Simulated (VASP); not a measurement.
# Electronic density of states of BaTiO₃

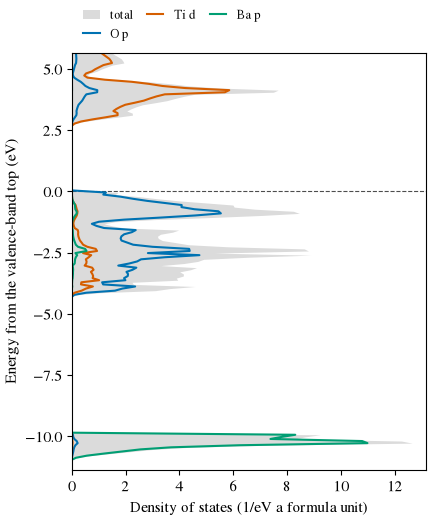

Barioperovskite (BaTiO₃), orthorhombic, space group Amm2 (No. 38), a = 3.980 Å, b = 5.734 Å and c = 5.763 Å. An r²SCAN calculation by VASP (7 × 7 × 7 k-points). The cell was relaxed with r²SCAN. Zero is the top of the valence band.

Between 0 and 2.66 eV the mesh has no states: that is the gap. A run along a band path gives 2.58 eV. From about −4.2 eV up to zero the filled states follow one another without a break and hold 18 electrons a formula unit; taken together they are mostly O p (about 60 %). The next group, from −10.9 to −9.9 eV, holds 6 electrons: mostly Ba p (about 85 %). The run's other 16 electrons a formula unit lie deeper. In the first eV above the gap the states are mostly Ti d (about 75 %). r²SCAN as a rule gives too small a gap, so the measured one is probably larger. The curves by orbital and the shares of the total count only what lies inside spheres round the atoms; the rest lies between them. BaTiO₃ is reported in other crystal structures too.

The run (VASP, SCF and DOS, r2SCAN, BaTiO3, 5 atoms, k-mesh 7×7×7, cutoff 520 eV) took 79 s on 4 MPI ranks of Intel Xeon Platinum 8559C (Emerald Rapids), shared host.
